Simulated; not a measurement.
# VRu: structure types compared

Aim: relax 2 candidate structures of VRu by the same steps and rank them by energy.

Computed with an electronic-structure code (DFT PBE, scalar-relativistic, plane waves, PAW, unless a step's input says otherwise).

**1. Starting point**

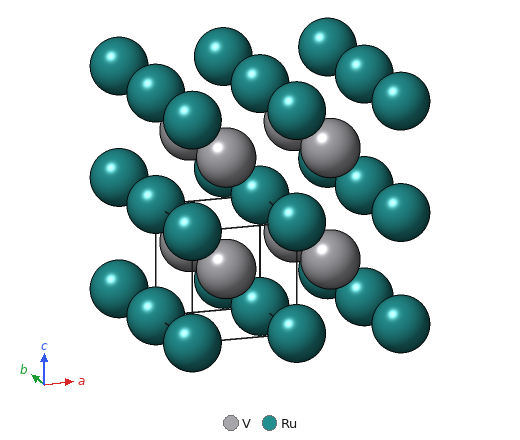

The starting structure, seen slightly off an axis (vanadium grey, ruthenium teal). 2×2×2 cells are drawn. Atoms on the faces are drawn again on the opposite ones.

Coordinates:

```xyz
2
Lattice="2.9600 0.0000 0.0000 0.0000 2.9600 0.0000 0.0000 0.0000 3.0900" Properties=species:S:1:pos:R:3 pbc="T T T"
V     1.4800    1.4800    1.5450
Ru    0.0000    0.0000    0.0000
```

This is candidate A: structure reported for this formula (P4/mmm, No. 123).

**2. A first look at the start (candidate A)**

The input, input.yaml:

```yaml
crystal:
  lattice:
    - [2.96, 0.0, 0.0]
    - [0.0, 2.96, 0.0]
    - [0.0, 0.0, 3.09]
  atoms:
    - { symbol: V, position: [0.5, 0.5, 0.5], spin: 2.0 }
    - { symbol: Ru, position: [0.0, 0.0, 0.0] }
basis:
  ecutwfc: 420
kpoints:
  mp_grid: { grid: [6, 6, 6] }
hamiltonian:
  xc: pbe
scf:
  occupations: { method: gaussian, width: 0.1 }
  lower_state_search: "off"
output:
  forces: true
  stress: true
  eigenvalues: true
  populations: true
magnetization:
  spin_polarized: true
```

Command:

```bash
$ dft run input.yaml --threads 1 --pin off --max-ram 2560MiB --backend cpu --events-out ev --progress --plain --runs-dir out
```

The log of the run (excerpt; [...] marks lines left out):

```text
Warning: RAYON_NUM_THREADS=1 ignored (pool sized by the plan → 1); use --threads N
[...]
Pseudopotentials: kind: paw
Pseudopotential: V, paw, valence charge 13, recommended cutoff 420 eV (normal), V.paw
Pseudopotential: Ru, paw, valence charge 16, recommended cutoff 420 eV (normal), Ru.paw
Functional definition: PBE
[...]
Crystal: 2 atoms, lattice volume = 27.073 Å³
Basis set: ecut = 420 eV, 511 PW (Γ), exchange–correlation on 40×40×48 points (8 copies of the dense FFT grid, shifted against one another)
Bands: 20, of which v1, the nominal top of the filled ones, is band 15 counted from 1 (14 counted from 0)
Symmetry: 16 space group operations
Space group: P4/mmm (ITA 123), of the structure as read, at distance tolerance 3.0e-5 Å
Magnetic group: BNS 123.339 (UNI 999), of the structure as read, at distance tolerance 3.0e-5 Å
k-points: 40 of 216
[...]
WARN: the starting moments were not kept: the SCF closed with an absolute magnetisation of 9.4e-5 μB, where they sum to 2 μB in size (1 site). That is at most 0.1 of that sum. Measured as dr2_m measures the in/out step, that magnetisation stands 5.2e-9 eV from none, at or under the [...]
Spin contamination: 0.0000 ħ² per cell (⟨S²⟩ above its minimum at these occupations)
Per-site moments (μB) at R_I (Å): [(7.421321859995711e-5, 1.073120553645419), (-7.985324562030173e-6, 1.073120553645419)]
Free energy (F): -8791.553912 eV
[...]
E sigma→0 (E₀):  -8791.546394 eV
Entropy (-TS):   -0.015036 eV (-7.518 meV/atom)
Fermi energy:    20.653103 eV
[...]
--- Forces (eV/Å), atoms counted from 1 ---
  atom   1  V      0.00000000    -0.00000000     0.00000000
  atom   2  Ru    -0.00000000    -0.00000000     0.00000000
[...]
--- Stress (GPa, compression-positive) ---
        1.338982       0.000000       0.000000
        0.000000       1.338982       0.000000
        0.000000       0.000000      -0.550716
  P = ⅓ Tr σ = 0.7091 GPa (7.091 kbar)
--- Band table (eV; the first three rows and the last of 80) ---
[... band rows left out ...]
[...]
--- Löwdin populations: 2 sites ---
  site symbol       q [e]    m [muB]
     0      V     12.6267     0.0001
     1     Ru     16.1260    -0.0000
  spilling = 0.008526 (of n_electrons = 29.000000)
```

Wall time 6.7 s (1 thread of Intel Xeon Platinum 8375C at 2.90GHz (Ice Lake), shared host); peak memory 0.37 GiB.

By site:

```csv
atom,Löwdin electrons
V1,12.63
Ru2,16.13
```

The Löwdin counts miss 0.25 of the 29 electrons, which the atomic orbitals do not span, so they are no charges.

Read-out: pressure 0.7 GPa, largest force 0.00 eV/Å, gap on this mesh none (metal). The gap decides the next run's mesh: 18×18×18 points.

(Continued in part 2 of 3.)
